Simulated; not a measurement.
# What a change does: single-point calculation on YTl

System: YTl (2 atoms in the cell).
Method of run A: DFT r2SCAN, scalar-relativistic, plane waves, PAW, no spin polarisation.

The structure derives from an entry of the Crystallography Open Database. Text and figures count atoms from 1; the logs count them from 0 in places.

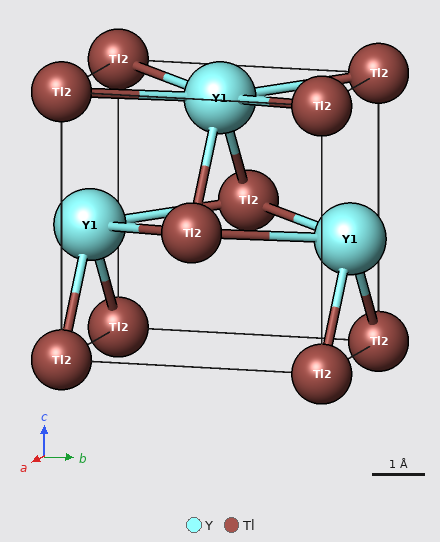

**Figure 1.** The input geometry (ball-and-stick view of the cell 2 times as large as that of the calculation, set on its symmetry axes, seen slightly off an axis; atoms are numbered from 1 in the order of the input). An atom can appear more than once, as a periodic image.

Input, run A:
```yaml
crystal:
  lattice:
    - [3.751, 0.0, 0.0]
    - [0.0, 3.751, 0.0]
    - [0.0, 0.0, 3.751]
  atoms:
    - { symbol: "Y", position: [0.4434465384, 0.5565534616, 0.5] }
    - { symbol: Tl, position: [0.0, 0.0, 0.0] }
basis:
  ecutwfc: 500
kpoints:
  mp_grid: { grid: [12, 12, 12] }
hamiltonian:
  xc: r2scan
scf:
  occupations: { method: gaussian, width: 0.15 }
output:
  forces: true
  stress: true
  eigenvalues: true
```

Launched with:
```bash
dft run input.yaml --threads 1 --pin off --max-ram 2560MiB --backend cpu --events-out ev --progress --plain --runs-dir out
```

Hardware: 1 thread of Arm Neoverse V1, 24 GiB of memory available, shared host.

Output, shortened to warnings, some set-up lines, iterations and results (run A):
```
Basis set: ecut = 500 eV, 1357 PW (Γ), exchange–correlation on 120×120×120 points (64 copies of the dense FFT grid, shifted against one another)
Symmetry: 4 space group operations
k-points: 301 of 1728 (time reversal used)
Initial density: superposition of atomic densities (neutral atoms: chi_scale 0, normalization atom), corrected by the library's trained network
[...]
SCF iter   1: F=—  HF=-15319.103043 eV  |F-HF|=—  |Δ(HF+E_count)|=         —  Δρ=7.64e-3  dr2=3.47e-2  dr2_τ=1.85e-2  ethr=1.77e-3  ⟨swp⟩=5.0  Hψ=22359  notcnv=0
SCF iter   2: F=—  HF=-15319.136850 eV  |F-HF|=—  |Δ(HF+E_count)|=   3.38e-2  Δρ=3.82e-3  dr2=1.17e-2  dr2_τ=4.36e-4  ethr=1.45e-4  ⟨swp⟩=2.5  Hψ=10907  notcnv=0
SCF iter   3: F=—  HF=-15319.135213 eV  |F-HF|=—  |Δ(HF+E_count)|=   1.64e-3  Δρ=8.66e-4  dr2=7.14e-4  dr2_τ=5.53e-5  ethr=4.85e-5  ⟨swp⟩=2.0  Hψ=7173  notcnv=0
SCF iter   4: F=—  HF=-15319.135317 eV  |F-HF|=—  |Δ(HF+E_count)|=   1.05e-4  Δρ=2.83e-4  dr2=7.24e-5  dr2_τ=7.13e-7  ethr=2.98e-6  ⟨swp⟩=2.9  Hψ=8012  notcnv=0
SCF iter   5: F=—  HF=-15319.135333 eV  |F-HF|=—  |Δ(HF+E_count)|=   1.54e-5  Δρ=4.19e-5  dr2=8.21e-7  dr2_τ=1.97e-7  ethr=3.02e-7  ⟨swp⟩=2.8  Hψ=7820  notcnv=0
SCF iter   6: F=—  HF=-15319.135334 eV  |F-HF|=—  |Δ(HF+E_count)|=   1.32e-6  Δρ=1.87e-5  dr2=2.97e-7  dr2_τ=8.60e-9  ethr=4.17e-10  ⟨swp⟩=6.7  Hψ=22516  notcnv=0
SCF iter   7: F=-15319.135334 eV  HF=-15319.135334 eV  |F-HF|=9.59e-10  |Δ(HF+E_count)|=   2.00e-7  Δρ=6.86e-6  dr2=4.02e-8  dr2_τ=1.35e-9  ethr=4.17e-10  ⟨swp⟩=3.0  Hψ=18705 …
SCF 1 converged in 7 iterations: F = -15319.135334 eV  dr2 = 4.02e-8
SCF converged after 7 iterations
Free energy (F): -15319.135334 eV
Harris-Foulkes:  -15319.135334 eV  (|F-HF|=9.59e-10)
Internal energy: -15319.123322 eV  (E = F + TS)
E sigma→0 (E₀):  -15319.129328 eV
Entropy (-TS):   -0.012012 eV (-6.006 meV/atom)
Fermi energy:    12.179575 eV
--- Per-component energies (eV) ---
  E_band       = -85.160323
  E_kinetic    = 642.747838
  E_local      = -1382.178133  (includes V_loc(G=0)·N_el)
  E_nonlocal   = 365.844734
  E_hartree    = 488.307839
  E_xc         = -387.112360
  E_vxc        = -380.271676  (∫ρ·V_xc dr)
  E_paw        = -13035.429211  (= ΣΔE_a)
  E_vpaw       = -332.405248  (= ΣTr[D̂ρ^β])
  E_aug_tail   = 0.000020  (compensation charges beyond the density's cutoff)
  E_vtau       = 24.485180  (kinetic-family band-sum trace: ∫τ·v_τ [+ j·A + Jᵃ·Aᵃ] dr)
  E_ewald      = -2012.189856
  E_core_change = 0.885808  (= ΣΔE_core)
  E_smearing   = -0.012012  (= −TS)
  E_closure    = -0.000000  (closes the sum)
  Σ components = -15319.135334   (vs F -15319.135334, Δ=0.00e0)
--- Forces (eV/Å), atoms counted from 1 ---
  atom   1  Y      0.61481734    -0.61481734     0.00000000
  atom   2  Tl    -0.61486161     0.61486161     0.00000000
  max |Σ_I F_I| component: 4.43e-5 eV/Å
--- Stress (GPa, compression-positive) ---
        2.635137      -1.364527       0.000000
       -1.364527       2.635137       0.000000
        0.000000       0.000000       3.271607
  P = ⅓ Tr σ = 2.8473 GPa (28.473 kbar)
```

For run B the input was changed thus:
```diff
-    - { symbol: "Y", position: [0.4434465384, 0.5565534616, 0.5] }
+    - { symbol: "Y", position: [0.4717232692, 0.5282767308, 0.5] }
```

Predict how the results change.

With the same functional and potentials, run B lies 46.1 meV per atom lower. The pressure goes from 2.85 to 1.87 GPa. The largest force goes from 0.870 to 0.384 eV/Å. The number of SCF iterations is the same.

Output, shortened to warnings, some set-up lines, iterations and results (run B):
```
Basis set: ecut = 500 eV, 1357 PW (Γ), exchange–correlation on 120×120×120 points (64 copies of the dense FFT grid, shifted against one another)
Symmetry: 4 space group operations
k-points: 301 of 1728 (time reversal used)
Initial density: superposition of atomic densities (neutral atoms: chi_scale 0, normalization atom), corrected by the library's trained network
[...]
SCF iter   1: F=—  HF=-15319.197005 eV  |F-HF|=—  |Δ(HF+E_count)|=         —  Δρ=7.54e-3  dr2=3.32e-2  dr2_τ=1.81e-2  ethr=1.77e-3  ⟨swp⟩=5.0  Hψ=22065  notcnv=0
SCF iter   2: F=—  HF=-15319.229008 eV  |F-HF|=—  |Δ(HF+E_count)|=   3.20e-2  Δρ=3.81e-3  dr2=1.15e-2  dr2_τ=4.22e-4  ethr=1.38e-4  ⟨swp⟩=2.5  Hψ=10838  notcnv=0
SCF iter   3: F=—  HF=-15319.227352 eV  |F-HF|=—  |Δ(HF+E_count)|=   1.66e-3  Δρ=8.49e-4  dr2=7.13e-4  dr2_τ=5.45e-5  ethr=4.77e-5  ⟨swp⟩=2.0  Hψ=7159  notcnv=0
SCF iter   4: F=—  HF=-15319.227442 eV  |F-HF|=—  |Δ(HF+E_count)|=   8.97e-5  Δρ=2.75e-4  dr2=7.01e-5  dr2_τ=4.81e-7  ethr=2.97e-6  ⟨swp⟩=2.6  Hψ=7327  notcnv=0
SCF iter   5: F=—  HF=-15319.227453 eV  |F-HF|=—  |Δ(HF+E_count)|=   1.12e-5  Δρ=3.47e-5  dr2=3.62e-7  dr2_τ=1.61e-7  ethr=2.92e-7  ⟨swp⟩=2.8  Hψ=7581  notcnv=0
SCF iter   6: F=—  HF=-15319.227454 eV  |F-HF|=—  |Δ(HF+E_count)|=   8.67e-7  Δρ=1.58e-5  dr2=2.08e-7  dr2_τ=6.72e-9  ethr=4.17e-10  ⟨swp⟩=5.8  Hψ=21983  notcnv=0
SCF iter   7: F=-15319.227454 eV  HF=-15319.227454 eV  |F-HF|=4.13e-9  |Δ(HF+E_count)|=   1.26e-7  Δρ=4.34e-6  dr2=1.31e-8  dr2_τ=4.60e-10  ethr=4.17e-10  ⟨swp⟩=3.0  Hψ=19094 …
SCF 1 converged in 7 iterations: F = -15319.227454 eV  dr2 = 1.31e-8
SCF converged after 7 iterations
Free energy (F): -15319.227454 eV
Harris-Foulkes:  -15319.227454 eV  (|F-HF|=4.13e-9)
Internal energy: -15319.213460 eV  (E = F + TS)
E sigma→0 (E₀):  -15319.220457 eV
Entropy (-TS):   -0.013993 eV (-6.997 meV/atom)
Fermi energy:    12.184185 eV
--- Per-component energies (eV) ---
  E_band       = -84.627137
  E_kinetic    = 642.365142
  E_local      = -1371.472098  (includes V_loc(G=0)·N_el)
  E_nonlocal   = 365.799895
  E_hartree    = 483.391706
  E_xc         = -386.880763
  E_vxc        = -379.961805  (∫ρ·V_xc dr)
  E_paw        = -13035.565908  (= ΣΔE_a)
  E_vpaw       = -332.618787  (= ΣTr[D̂ρ^β])
  E_aug_tail   = 0.000020  (compensation charges beyond the density's cutoff)
  E_vtau       = 24.476451  (kinetic-family band-sum trace: ∫τ·v_τ [+ j·A + Jᵃ·Aᵃ] dr)
  E_ewald      = -2017.737261
  E_core_change = 0.885808  (= ΣΔE_core)
  E_smearing   = -0.013993  (= −TS)
  E_closure    = -0.000000  (closes the sum)
  Σ components = -15319.227454   (vs F -15319.227454, Δ=0.00e0)
--- Forces (eV/Å), atoms counted from 1 ---
  atom   1  Y      0.27146076    -0.27146076     0.00000000
  atom   2  Tl    -0.27148252     0.27148252     0.00000000
  max |Σ_I F_I| component: 2.18e-5 eV/Å
--- Stress (GPa, compression-positive) ---
        1.824616      -0.337093       0.000000
       -0.337093       1.824616       0.000000
        0.000000       0.000000       1.962800
  P = ⅓ Tr σ = 1.8707 GPa (18.707 kbar)
```

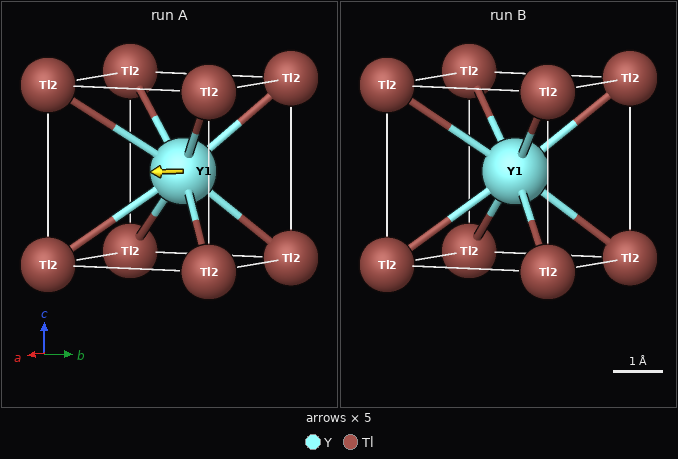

**Figure 2.** The two input geometries at one scale (ball-and-stick view of the cell of the calculation, seen at an oblique angle). The yellow arrows on the first give the shifts of the atoms relative to the cell, magnified 5 times. Y1 moves most: 0.15 Å. Tl stays in place. The cell doesn't change. Among the contacts that change: Y1–Tl2 3.498 → 3.372 Å.

The two runs side by side:

| quantity | run A | run B |
| --- | --- | --- |
| outcome | converged | converged |
| free energy per atom (eV) | −7659.5677 | −7659.6137 |
| energy per atom, smearing taken to zero (eV) | −7659.5647 | −7659.6102 |
| gap on the mesh (eV) | 0.00 | 0.00 |
| pressure (GPa) | 2.85 | 1.87 |
| largest force (eV/Å) | 0.870 | 0.384 |
| SCF iterations | 7 | 7 |
| irreducible k-points | 301 | 301 |
| plane waves at Γ | 1357 | 1357 |
| wall time (shared host) | 68 s | 68 s |

For both runs: Spin–orbit coupling is left out, which matters for Tl.
